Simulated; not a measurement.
**Run report: C4N2NiO2, geometry relaxation (part 1 of 2)**

The run: geometry relaxation of C4N2NiO2 (cis-Ni(CN)2(CO)2), multiplicity 3. Method and program: UKS PBE0-D4/def2-SVP.

The geometry: PBE0-D4/def2-SVP start. Figures and captions count atoms from 1; the log counts them from 0 in places.

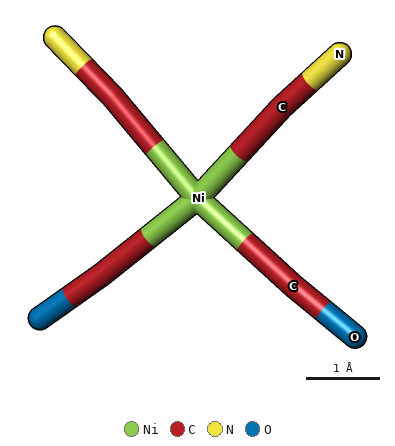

The starting structure (stick view, seen at a tilt). Sticks mark near contacts. Bond lengths as drawn: C–N 1.16 Å, C–Ni 1.83 to 1.84 Å and C–O 1.13 Å.

**Summary**

```json
{"quantity": "outcome", "value": "converged"}
{"quantity": "total energy", "value": "−52230.5517 eV"}
{"quantity": "mean-field energy", "value": "−52230.3168 eV"}
{"quantity": "dispersion energy", "value": "−0.2349 eV"}
{"quantity": "⟨S²⟩", "value": "2.011"}
{"quantity": "HOMO (either spin)", "value": "−8.81 eV"}
{"quantity": "LUMO (either spin)", "value": "−4.57 eV"}
{"quantity": "largest force (length of the vector) at the end", "value": "0.003 eV/Å"}
{"quantity": "dipole moment", "value": "4.32 D"}
{"quantity": "hardware", "value": "4 threads of Arm Neoverse N1, 23 GiB of memory available, shared host"}
{"quantity": "wall time", "value": "3 min (CPU time 11 min)"}
{"quantity": "peak memory", "value": "0.67 GiB"}
```

**Input**
```yaml
crystal:
  periodic: [false, false, false]
  atoms:
    - {symbol: Ni, position_ang: [-0.082872, -0.082870, 0.000745]}
    - {symbol: C, position_ang: [1.755894, -0.016626, -0.028061]}
    - {symbol: N, position_ang: [2.917187, -0.067307, -0.047153]}
    - {symbol: C, position_ang: [-0.016676, 1.756079, 0.013875]}
    - {symbol: N, position_ang: [-0.067352, 2.917485, 0.023888]}
    - {symbol: C, position_ang: [-1.899584, 0.112091, 0.030598]}
    - {symbol: O, position_ang: [-3.010927, 0.292075, 0.049112]}
    - {symbol: C, position_ang: [0.112153, -1.899745, -0.015940]}
    - {symbol: O, position_ang: [0.292178, -3.011181, -0.027053]}
basis:
  gaussian: {orbitals: def2-SVP}
magnetization: {spin_polarized: true, initial_magnetization: 2}
hamiltonian: {xc: pbe0, dispersion: d4}
scf: {lower_state_search: "off"}
output: {orbitals: {seedname: orbitals}}
relax: {f_tol: 0.02, max_steps: 100}
```

Launched with:
```bash
dft run in.yaml --threads 4 --pin off --events-out ev --progress --plain --max-ram 8704MiB
```

**Log**
```
Functional definition: PBE0
  name "PBE0"
  cite "Adamo & Barone, J. Chem. Phys. 110, 6158 (1999) doi:10.1063/1.478522"
  cite "Perdew, Burke & Ernzerhof, Phys. Rev. Lett. 77, 3865 (1996) doi:10.1103/PhysRevLett.77.3865"
  parent pbe
  parameter a = 0.25
  parameter kappa = 0.804
  parameter beta = 0.06672455060314922
  exchange = (1 - a)*pbe_x(kappa = kappa, mu = beta*pi^2/3) + a*exact_x
  correlation = pbe_c(beta = beta)
these checks for a lower state are left out or cut short: stability, starts, cluster_reference, orbital_swaps, neighbouring_geometries, increment
1629 factors; integrals over basis functions are off by at most 2.5e-4 eV
mean field evaluation 1: about -52219.1037 eV, gradient 4.4e1 eV
mean field evaluation 2: about -52103.5350 eV, gradient 1.6e2 eV
mean field evaluation 4: about -52227.2916 eV, gradient 1.2e1 eV
mean field evaluation 8: about -52227.9882 eV, gradient 4.6e-1 eV
mean field evaluation 16: about -52228.1807 eV, gradient 8.6e-3 eV
mean field evaluation 32: about -52228.1807 eV, gradient 2.1e-5 eV
mean field -52228.18074174 eV, -1919.3502407265 hartree, gradient 6.7e-6 eV, S^2 2.013660; 0 other end points of the search recorded, 0 dependent functions left out
the calculation of the forces begins
reference -52228.18076936 eV, -1919.3502417416 hartree; 42, 40 occupied and 101, 103 virtual orbitals, 1629 factors
relax step   1: F+E_penalty+E_count = -52228.43323170 eV  Δ(F+E_penalty+E_count) = +0.000e0 eV  max|allowed force component| = 2.993e0 eV/Å  Δτ_max = 0.0000 Å  (32 SCF iters, accepted)
these checks for a lower state are left out or cut short: stability, starts, cluster_reference, orbital_swaps, neighbouring_geometries, increment
1629 factors; integrals over basis functions are off by at most 3.1e-4 eV
mean field -52228.93302608 eV, -1919.3778866660 hartree, gradient 9.9e-6 eV, S^2 2.012452; 0 other end points of the search recorded, 0 dependent functions left out
[... from here on the field's lines of each further geometry are left out, up to the last ...]
relax step   2: F+E_penalty+E_count = -52229.17723225 eV  Δ(F+E_penalty+E_count) = -7.440e-1 eV  max|allowed force component| = 2.158e0 eV/Å  Δτ_max = 0.1267 Å  (33 SCF iters, accepted)
relax step   3: F+E_penalty+E_count = -52229.59272324 eV  Δ(F+E_penalty+E_count) = -4.155e-1 eV  max|allowed force component| = 9.835e-1 eV/Å  Δτ_max = 0.1941 Å  (43 SCF iters, accepted)
relax step   4: F+E_penalty+E_count = -52229.66291219 eV  Δ(F+E_penalty+E_count) = -7.019e-2 eV  max|allowed force component| = 4.655e-1 eV/Å  Δτ_max = 0.0535 Å  (45 SCF iters, accepted)
relax step   5: F+E_penalty+E_count = -52229.65584161 eV  Δ(F+E_penalty+E_count) = +7.071e-3 eV  max|allowed force component| = 1.957e0 eV/Å  Δτ_max = 0.2000 Å  (43 SCF iters, rejected (line search))
relax step   6: F+E_penalty+E_count = -52229.69243156 eV  Δ(F+E_penalty+E_count) = -2.952e-2 eV  max|allowed force component| = 8.643e-2 eV/Å  Δτ_max = 0.0965 Å  (45 SCF iters, accepted)
relax step   7: F+E_penalty+E_count = -52229.70675896 eV  Δ(F+E_penalty+E_count) = -1.433e-2 eV  max|allowed force component| = 3.707e-1 eV/Å  Δτ_max = 0.1000 Å  (39 SCF iters, accepted)
relax step   8: F+E_penalty+E_count = -52229.72667720 eV  Δ(F+E_penalty+E_count) = -1.992e-2 eV  max|allowed force component| = 6.259e-1 eV/Å  Δτ_max = 0.1448 Å  (39 SCF iters, accepted)
relax step   9: F+E_penalty+E_count = -52229.75586138 eV  Δ(F+E_penalty+E_count) = -2.918e-2 eV  max|allowed force component| = 3.524e-1 eV/Å  Δτ_max = 0.1955 Å  (54 SCF iters, accepted)
relax step  10: F+E_penalty+E_count = -52229.76805804 eV  Δ(F+E_penalty+E_count) = -1.220e-2 eV  max|allowed force component| = 6.387e-1 eV/Å  Δτ_max = 0.0918 Å  (63 SCF iters, accepted)
relax step  11: F+E_penalty+E_count = -52229.80470327 eV  Δ(F+E_penalty+E_count) = -3.665e-2 eV  max|allowed force component| = 1.218e0 eV/Å  Δτ_max = 0.1943 Å  (62 SCF iters, accepted)
relax step  12: F+E_penalty+E_count = -52229.92394697 eV  Δ(F+E_penalty+E_count) = -1.192e-1 eV  max|allowed force component| = 6.054e-1 eV/Å  Δτ_max = 0.1939 Å  (56 SCF iters, accepted)
relax step  13: F+E_penalty+E_count = -52230.05246588 eV  Δ(F+E_penalty+E_count) = -1.285e-1 eV  max|allowed force component| = 4.691e-1 eV/Å  Δτ_max = 0.1981 Å  (53 SCF iters, accepted)
relax step  14: F+E_penalty+E_count = -52230.20404565 eV  Δ(F+E_penalty+E_count) = -1.516e-1 eV  max|allowed force component| = 2.671e-1 eV/Å  Δτ_max = 0.1954 Å  (46 SCF iters, accepted)
relax step  15: F+E_penalty+E_count = -52230.31654508 eV  Δ(F+E_penalty+E_count) = -1.125e-1 eV  max|allowed force component| = 6.692e-1 eV/Å  Δτ_max = 0.1953 Å  (46 SCF iters, accepted)
relax step  16: F+E_penalty+E_count = -52230.39504604 eV  Δ(F+E_penalty+E_count) = -7.850e-2 eV  max|allowed force component| = 7.620e-1 eV/Å  Δτ_max = 0.1904 Å  (45 SCF iters, accepted)
relax step  17: F+E_penalty+E_count = -52230.44834899 eV  Δ(F+E_penalty+E_count) = -5.330e-2 eV  max|allowed force component| = 1.194e0 eV/Å  Δτ_max = 0.1939 Å  (43 SCF iters, accepted)
relax step  18: F+E_penalty+E_count = -52230.52447399 eV  Δ(F+E_penalty+E_count) = -7.613e-2 eV  max|allowed force component| = 2.138e-1 eV/Å  Δτ_max = 0.2000 Å  (40 SCF iters, accepted)
relax step  19: F+E_penalty+E_count = -52230.54072130 eV  Δ(F+E_penalty+E_count) = -1.625e-2 eV  max|allowed force component| = 1.927e-1 eV/Å  Δτ_max = 0.1274 Å  (38 SCF iters, accepted)
relax step  20: F+E_penalty+E_count = -52230.54960728 eV  Δ(F+E_penalty+E_count) = -8.886e-3 eV  max|allowed force component| = 4.599e-2 eV/Å  Δτ_max = 0.0943 Å  (33 SCF iters, accepted)
relax step  21: F+E_penalty+E_count = -52230.55044072 eV  Δ(F+E_penalty+E_count) = -8.334e-4 eV  max|allowed force component| = 2.354e-1 eV/Å  Δτ_max = 0.0808 Å  (35 SCF iters, accepted)
the calculation of the forces begins
reference -52230.31671891 eV, -1919.4287364399 hartree; 42, 40 occupied and 101, 103 virtual orbitals, 1629 factors
relax step  22: F+E_penalty+E_count = -52230.55149649 eV  Δ(F+E_penalty+E_count) = -1.056e-3 eV  max|allowed force component| = 8.552e-2 eV/Å  Δτ_max = 0.0167 Å  (34 SCF iters, accepted)
these checks for a lower state are left out or cut short: stability, starts, cluster_reference, orbital_swaps, neighbouring_geometries, increment
1629 factors; integrals over basis functions are off by at most 2.1e-4 eV
mean field -52230.31679602 eV, -1919.4287392735 hartree, gradient 4.9e-6 eV, S^2 2.010765; 0 other end points of the search recorded, 0 dependent functions left out
the calculation of the forces begins
reference -52230.31682278 eV, -1919.4287402568 hartree; 42, 40 occupied and 101, 103 virtual orbitals, 1629 factors
relax step  23: F+E_penalty+E_count = -52230.55164995 eV  Δ(F+E_penalty+E_count) = -1.535e-4 eV  max|allowed force component| = 2.212e-3 eV/Å  Δτ_max = 0.0082 Å  (33 SCF iters, accepted)
```

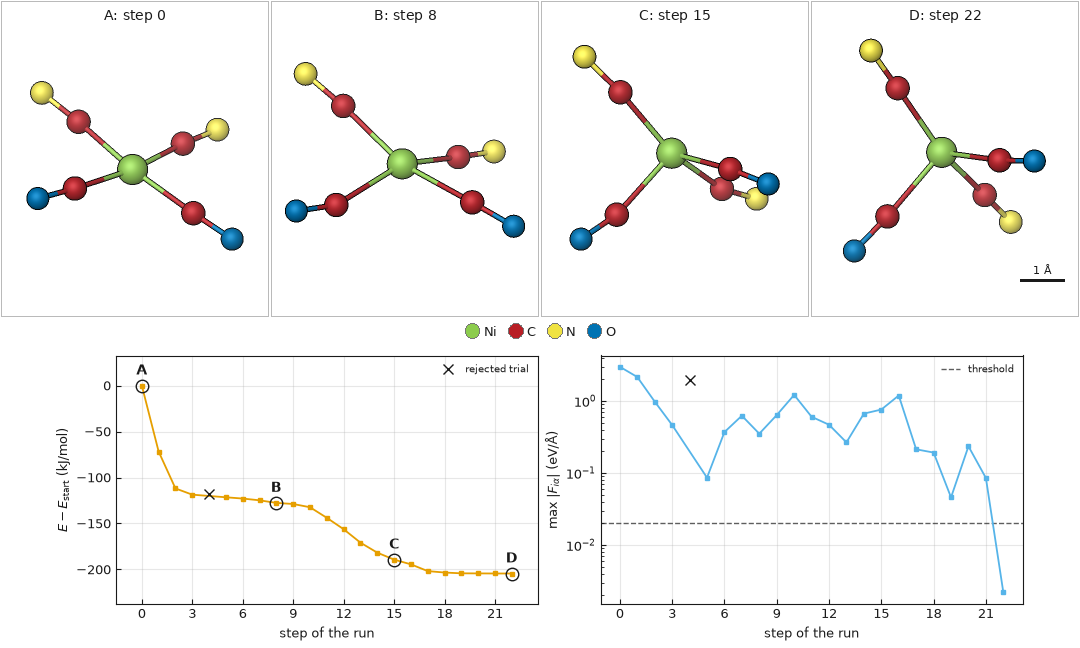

Frames of the relaxation (ball-and-stick view, seen at a tilt) above the curves, on which the letters mark them (the first geometry is step 0 here and step 1 in the log).

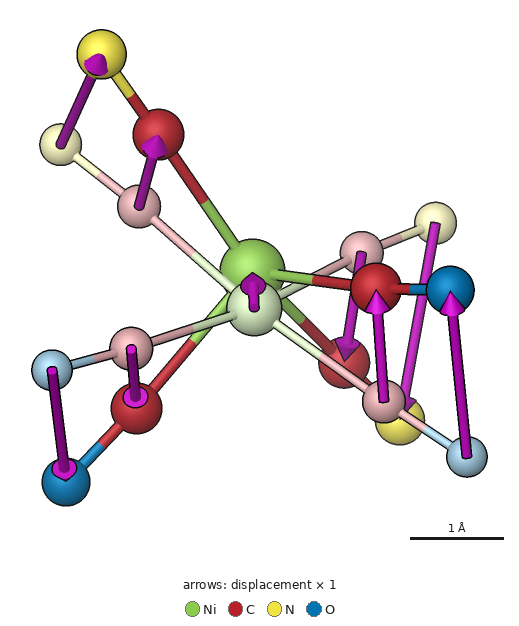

Start (faint) and end (solid) with the displacements as pink arrows, at true length (ball-and-stick view, seen at a tilt). The two geometries are laid on each other by the best rigid fit. Over 22 geometry steps the energy falls by 204.4 kJ/mol. Largest force component: 3 eV/Å at the start, 0.0022 eV/Å at the end. The line search rejected the trial step at point 4 (counted from 0) and went back. The largest moves after the best rigid fit, 2.23 Å, are those of N3 and N5. Largest moves by element: N 2.23 Å, O 2.00 Å, C 1.31 Å, Ni 0.63 Å. Among the contacts that change: Ni1–C6 1.827 → 2.013 Å, Ni1–C2 1.840 → 1.938 Å. Among the angles that change: C2–Ni1–C6 171.8° → 97.8°, C2–Ni1–C4 85.9° → 156.6°, C2–Ni1–C8 85.9° → 97.5°. (Atoms are counted from 1 in the order of the input.)

```
Total energy: -52230.55167671 eV, -1919.4373709794 hartree
Atom 0 at     0.361316     0.361537    -0.002925 Å, force     0.002195     0.002073     0.000040 eV/Å
Atom 1 at     1.622771    -0.353300    -1.289163 Å, force    -0.002212    -0.000724     0.000864 eV/Å
Atom 2 at     2.355450    -0.816939    -2.065381 Å, force     0.000748     0.000058    -0.001450 eV/Å
Atom 3 at    -0.343759     1.633062     1.278771 Å, force    -0.000814    -0.002176    -0.000926 eV/Å
Atom 4 at    -0.801536     2.371837     2.052689 Å, force     0.000099     0.000750     0.001496 eV/Å
Atom 5 at    -1.305109     0.154309    -1.112770 Å, force    -0.000184     0.000077    -0.000299 eV/Å
Atom 6 at    -2.205871     0.136676    -1.781517 Å, force     0.000519    -0.000412    -0.000649 eV/Å
Atom 7 at     0.164185    -1.295919     1.122097 Å, force     0.000040    -0.000186     0.000226 eV/Å
Atom 8 at     0.152554    -2.191262     1.798210 Å, force    -0.000391     0.000539     0.000698 eV/Å
Dipole moment:    -0.636335    -0.636732     0.005200 e Å
Checks for a lower state left out: stability, starts, cluster_reference, orbital_swaps, neighbouring_geometries, increment
```

**Trajectory as extended XYZ (Å, eV, eV/Å), 23 frames, from step=1 to step=23**
```
9
Properties=species:S:1:pos:R:3:forces:R:3 step=1 energy=-52228.43323
Ni   -0.0829   -0.0829    0.0007    0.6146   0.6147  -0.0051
C     1.7559   -0.0166   -0.0281    2.4923  -0.4895  -0.0452
N     2.9172   -0.0673   -0.0472    0.3700   0.0825  -0.0049
C    -0.0167    1.7561    0.0139   -0.4895   2.4923   0.0289
N    -0.0674    2.9175    0.0239    0.0825   0.3702   0.0012
C    -1.8996    0.1121    0.0306   -2.9923  -0.4564   0.0404
O    -3.0109    0.2921    0.0491   -0.1157   0.4944   0.0067
C     0.1122   -1.8997   -0.0159   -0.4562  -2.9927  -0.0119
O     0.2922   -3.0112   -0.0271    0.4944  -0.1156  -0.0100
9
Properties=species:S:1:pos:R:3:forces:R:3 step=2 energy=-52229.17723
Ni   -0.0713   -0.0713    0.0006    0.8539   0.8541  -0.0070
C     1.8411   -0.0779   -0.0305    1.3250  -0.3004  -0.0266
N     3.0041   -0.1595   -0.0501   -0.1408   0.0456   0.0033
C    -0.0780    1.8413    0.0161   -0.3003   1.3251   0.0182
N    -0.1595    3.0044    0.0269    0.0456  -0.1408  -0.0025
C    -1.9645    0.1314    0.0312   -2.1580  -0.3010   0.0263
O    -3.0686    0.3651    0.0498    0.4258   0.2497  -0.0028
C     0.1314   -1.9647   -0.0162   -0.3008  -2.1582  -0.0062
O     0.3652   -3.0688   -0.0279    0.2496   0.4259  -0.0027
9
Properties=species:S:1:pos:R:3:forces:R:3 step=3 energy=-52229.59272
Ni   -0.0248   -0.0248    0.0002    0.7105   0.7106  -0.0057
C     1.9512   -0.1739   -0.0350    0.0988   0.0096  -0.0049
N     3.1073   -0.3237   -0.0559   -0.2048   0.0162   0.0043
C    -0.1739    1.9515    0.0205    0.0096   0.0989   0.0040
N    -0.3237    3.1077    0.0332    0.0162  -0.2049  -0.0028
C    -2.0452    0.1551    0.0304   -0.9835  -0.1128   0.0083
O    -3.1252    0.4790    0.0492    0.4551   0.0108  -0.0048
C     0.1552   -2.0454   -0.0150   -0.1127  -0.9835   0.0005
O     0.4791   -3.1255   -0.0276    0.0108   0.4551   0.0011
9
Properties=species:S:1:pos:R:3:forces:R:3 step=4 energy=-52229.66291
Ni    0.0117    0.0117   -0.0002    0.4479   0.4480  -0.0040
C     1.9860   -0.1732   -0.0359   -0.1557  -0.0095  -0.0057
N     3.1383   -0.3448   -0.0564   -0.1432   0.0214   0.0043
C    -0.1733    1.9862    0.0211   -0.0095  -0.1556   0.0073
N    -0.3448    3.1386    0.0338    0.0214  -0.1432  -0.0034
C    -2.0949    0.1361    0.0245   -0.4655   0.0425   0.0071
O    -3.1600    0.5007    0.0539    0.3356  -0.0737  -0.0102
C     0.1362   -2.0950   -0.0089    0.0422  -0.4645  -0.0029
O     0.5008   -3.1603   -0.0318   -0.0733   0.3347   0.0075
9
Properties=species:S:1:pos:R:3:forces:R:3 step=5 energy=-52229.65584 accepted=F
Ni    0.0821    0.0821   -0.0008   -0.4981  -0.4976   0.0047
C     1.9689   -0.1802   -0.1800    0.0012   0.1455  -0.0781
N     3.1120   -0.3642   -0.2538    0.4480  -0.1017  -0.0217
C    -0.1790    1.9703    0.1654    0.1464   0.0006   0.0764
N    -0.3626    3.1140    0.2314   -0.1018   0.4492   0.0191
C    -2.1161    0.1395   -0.1490    1.9574  -0.7246  -0.1260
O    -3.1602    0.5125   -0.1133   -1.8957   0.6666   0.0724
C     0.1410   -2.1148    0.1652   -0.7214   1.9512   0.1154
O     0.5140   -3.1591    0.1348    0.6640  -1.8893  -0.0622
```
